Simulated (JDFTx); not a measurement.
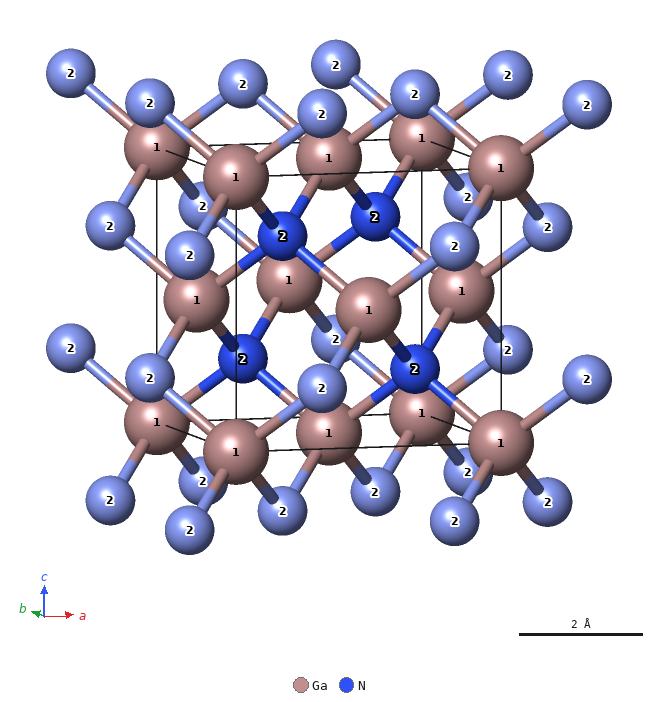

Fig. 1: The input geometry (ball-and-stick view of the cell 4 times as large as that of the calculation, set on its symmetry axes, seen slightly off an axis; neighbours outside the cell are drawn fainter; atoms are numbered from 1 in the order of the input). Near neighbours in the crystal (not all of them lie inside the picture): Ga has 4 N at 1.95 Å; N has 4 Ga at 1.95 Å.

## Band-structure run, with input and output: GaN

- system: GaN (F-43m, 2 atoms in the cell)
- method: Kohn-Sham DFT of a periodic cell, r2SCAN, SG15-PBE-1.2, no spin polarisation (JDFTx 1.7.0 (patched build))

The structure derives from a Materials Project entry.

Input file
```
lattice Face-Centered Cubic 8.5169979397
coords-type Lattice
ion Ga     0.0000000000     0.0000000000     0.0000000000 1
ion N      0.2500000000     0.2500000000     0.2500000000 1

ion-species pseudo/Ga.upf
ion-species pseudo/N.upf
elec-cutoff 40 320
elec-ex-corr mgga-x-r2scan mgga-c-r2scan
elec-smearing Fermi 0.0018374661
elec-n-bands 15
electronic-minimize nIterations 30 energyDiffThreshold 1e-06
davidson-band-ratio 1.3
forces-output-coords Cartesian
include path.kpoints
symmetries none
fix-electron-density run.$VAR

dump-name bands.$VAR
dump End Ecomponents EigStats BandEigs Kpoints Forces
```

File path.kpoints
```
kpoint +0.0000000000 +0.0000000000 +0.0000000000 0.020000000000
kpoint +0.0714285714 +0.0000000000 +0.0714285714 0.020000000000
kpoint +0.1428571429 +0.0000000000 +0.1428571429 0.020000000000
kpoint +0.2142857143 +0.0000000000 +0.2142857143 0.020000000000
kpoint +0.2857142857 +0.0000000000 +0.2857142857 0.020000000000
kpoint +0.3571428571 +0.0000000000 +0.3571428571 0.020000000000
kpoint +0.4285714286 +0.0000000000 +0.4285714286 0.020000000000
kpoint +0.5000000000 +0.0000000000 +0.5000000000 0.020000000000
kpoint +0.5000000000 +0.0833333333 +0.5833333333 0.020000000000
kpoint +0.5000000000 +0.1666666667 +0.6666666667 0.020000000000
kpoint +0.5000000000 +0.2500000000 +0.7500000000 0.020000000000
kpoint +0.4375000000 +0.3125000000 +0.7500000000 0.020000000000
kpoint +0.3750000000 +0.3750000000 +0.7500000000 0.020000000000
kpoint +0.3281250000 +0.3281250000 +0.6562500000 0.020000000000
kpoint +0.2812500000 +0.2812500000 +0.5625000000 0.020000000000
kpoint +0.2343750000 +0.2343750000 +0.4687500000 0.020000000000
kpoint +0.1875000000 +0.1875000000 +0.3750000000 0.020000000000
kpoint +0.1406250000 +0.1406250000 +0.2812500000 0.020000000000
kpoint +0.0937500000 +0.0937500000 +0.1875000000 0.020000000000
kpoint +0.0468750000 +0.0468750000 +0.0937500000 0.020000000000
kpoint +0.0000000000 +0.0000000000 +0.0000000000 0.020000000000
kpoint +0.0833333333 +0.0833333333 +0.0833333333 0.020000000000
kpoint +0.1666666667 +0.1666666667 +0.1666666667 0.020000000000
kpoint +0.2500000000 +0.2500000000 +0.2500000000 0.020000000000
kpoint +0.3333333333 +0.3333333333 +0.3333333333 0.020000000000
kpoint +0.4166666667 +0.4166666667 +0.4166666667 0.020000000000
kpoint +0.5000000000 +0.5000000000 +0.5000000000 0.020000000000
kpoint +0.5250000000 +0.4500000000 +0.5250000000 0.020000000000
kpoint +0.5500000000 +0.4000000000 +0.5500000000 0.020000000000
kpoint +0.5750000000 +0.3500000000 +0.5750000000 0.020000000000
kpoint +0.6000000000 +0.3000000000 +0.6000000000 0.020000000000
kpoint +0.6250000000 +0.2500000000 +0.6250000000 0.020000000000
kpoint +0.5625000000 +0.2500000000 +0.6875000000 0.020000000000
kpoint +0.5000000000 +0.2500000000 +0.7500000000 0.020000000000
kpoint +0.5000000000 +0.2916666667 +0.7083333333 0.020000000000
kpoint +0.5000000000 +0.3333333333 +0.6666666667 0.020000000000
kpoint +0.5000000000 +0.3750000000 +0.6250000000 0.020000000000
kpoint +0.5000000000 +0.4166666667 +0.5833333333 0.020000000000
kpoint +0.5000000000 +0.4583333333 +0.5416666667 0.020000000000
kpoint +0.5000000000 +0.5000000000 +0.5000000000 0.020000000000
kpoint +0.4791666667 +0.4791666667 +0.5416666667 0.020000000000
kpoint +0.4583333333 +0.4583333333 +0.5833333333 0.020000000000
kpoint +0.4375000000 +0.4375000000 +0.6250000000 0.020000000000
kpoint +0.4166666667 +0.4166666667 +0.6666666667 0.020000000000
kpoint +0.3958333333 +0.3958333333 +0.7083333333 0.020000000000
kpoint +0.3750000000 +0.3750000000 +0.7500000000 0.020000000000
kpoint +0.6250000000 +0.2500000000 +0.6250000000 0.020000000000
kpoint +0.5833333333 +0.1666666667 +0.5833333333 0.020000000000
kpoint +0.5416666667 +0.0833333333 +0.5416666667 0.020000000000
kpoint +0.5000000000 +0.0000000000 +0.5000000000 0.020000000000
```

Run on 1 thread of Arm Neoverse V1, 24 GiB of memory available, shared host.

Run as:
```bash
jdftx -c 1 -i bands.in -o bands.out
```

Output
```
*************** JDFTx 1.7.0 (patched build) ***************

Input parsed successfully to the following command list (including defaults):
[... the input with its defaults ...]

---------- Initializing the Grid ----------
R =
[            0       4.2585       4.2585  ]
[       4.2585            0       4.2585  ]
[       4.2585       4.2585            0  ]
unit cell volume = 154.454
G =
[  -0.737723   0.737723   0.737723  ]
[   0.737723  -0.737723   0.737723  ]
[   0.737723   0.737723  -0.737723  ]
Minimum fftbox size, Smin = [  52  52  52  ]
Chosen fftbox size, S = [  54  54  54  ]

---------- Initializing tighter grid for wavefunction operations ----------
R =
[            0       4.2585       4.2585  ]
[       4.2585            0       4.2585  ]
[       4.2585       4.2585            0  ]
unit cell volume = 154.454
G =
[  -0.737723   0.737723   0.737723  ]
[   0.737723  -0.737723   0.737723  ]
[   0.737723   0.737723  -0.737723  ]
Minimum fftbox size, Smin = [  36  36  36  ]
Chosen fftbox size, S = [  36  36  36  ]

---------- Exchange Correlation functional ----------
Initialized LibXC exchange functional 'Re-regularized SCAN exchange by Furness et al'
Initialized LibXC correlation functional 'Re-regularized SCAN correlation by Furness et al'

---------- Setting up pseudopotentials ----------
Width of ionic core gaussian charges (only for fluid interactions / plotting) set to 0

Reading pseudopotential file 'pseudo/Ga.upf':
  'Ga' pseudopotential, 'PBE' functional
  Generated using ONCVPSP code by D. R. Hamann
  13 valence electrons, 0 orbitals, 6 projectors, 602 radial grid points, with lMax = 2
  Core radius for overlap checks: 2.11 bohrs.

Reading pseudopotential file 'pseudo/N.upf':
  'N' pseudopotential, 'PBE' functional
  Generated using ONCVPSP code by D. R. Hamann
  5 valence electrons, 0 orbitals, 4 projectors, 602 radial grid points, with lMax = 1
  Core radius for overlap checks: 1.35 bohrs.

Initialized 2 species with 2 total atoms.

Folded 50 k-points by 1x1x1 to 50 k-points.

---------- Setting up k-points, bands, fillings ----------
No reducable k-points.
Computing the number of bands and number of electrons
Calculating initial fillings.
nElectrons:  18.000000   nBands: 15   nStates: 50

----- Setting up reduced wavefunction bases (one per k-point) -----
average nbasis = 1863.920 , ideal nbasis = 1866.309

---------- Setting up ewald sum ----------
Optimum gaussian width for ewald sums = 1.934137 bohr.
Real space sum over 1331 unit cells with max indices [  5  5  5  ]
Reciprocal space sum over 2197 terms with max indices [  6  6  6  ]

---------- Allocating electronic variables ----------
Reading n from file 'run.n' ... done
Reading tau from file 'run.tau' ... done
Initializing wave functions:  (No orbitals for LCAO)  bandwidth-limited random numbers

----------- Band structure minimization -------------
Minimization will be done independently for each quantum number.

---- Minimization of quantum number:     0  [ +0.0000000 +0.0000000 +0.0000000 ]  0.040000000 ----
BandDavidson: Iter:   0  Eband: +0.518611663282241
BandDavidson: Iter:   1  Eband: +0.425634931047854  dEband: -9.297673e-02
BandDavidson: Iter:   2  Eband: +0.323426093471639  dEband: -1.022088e-01
BandDavidson: Iter:   3  Eband: +0.248710461834536  dEband: -7.471563e-02
[... 789 lines of inner loops ...]
BandDavidson: Iter:  11  Eband: +0.205472561720378  dEband: -2.957567e-06
BandDavidson: Iter:  12  Eband: +0.205471855586354  dEband: -7.061340e-07
BandDavidson: Converged (dEband<1.000000e-06)
	FillingsUpdate:  mu: +0.418182108  nElectrons: 18.000000

Dumping 'bands.eigStats' ...
	eMin: -0.239594 at state 0 ( [ +0.000000 +0.000000 +0.000000 ] spin 0 )
	HOMO: +0.382661 at state 20 ( [ +0.000000 +0.000000 +0.000000 ] spin 0 )
	mu  : +0.418182
	LUMO: +0.451358 at state 0 ( [ +0.000000 +0.000000 +0.000000 ] spin 0 )
	eMax: +1.238926 at state 47 ( [ -0.416667 +0.166667 -0.416667 ] spin 0 )
	HOMO-LUMO gap: +0.068698
	Optical gap  : +0.068698 at state 20 ( [ +0.000000 +0.000000 +0.000000 ] spin 0 )
Done!
```

Results in brief

- outcome: converged
- space group (tolerance 0.01 Å): F-43m (216)
- electrons treated: 18
- gap on the band path: 1.87 eV
- wall time: 73 s
- peak memory: 0.11 GiB

Remarks

Points of doubt noted for this run: metagga forces on grid.
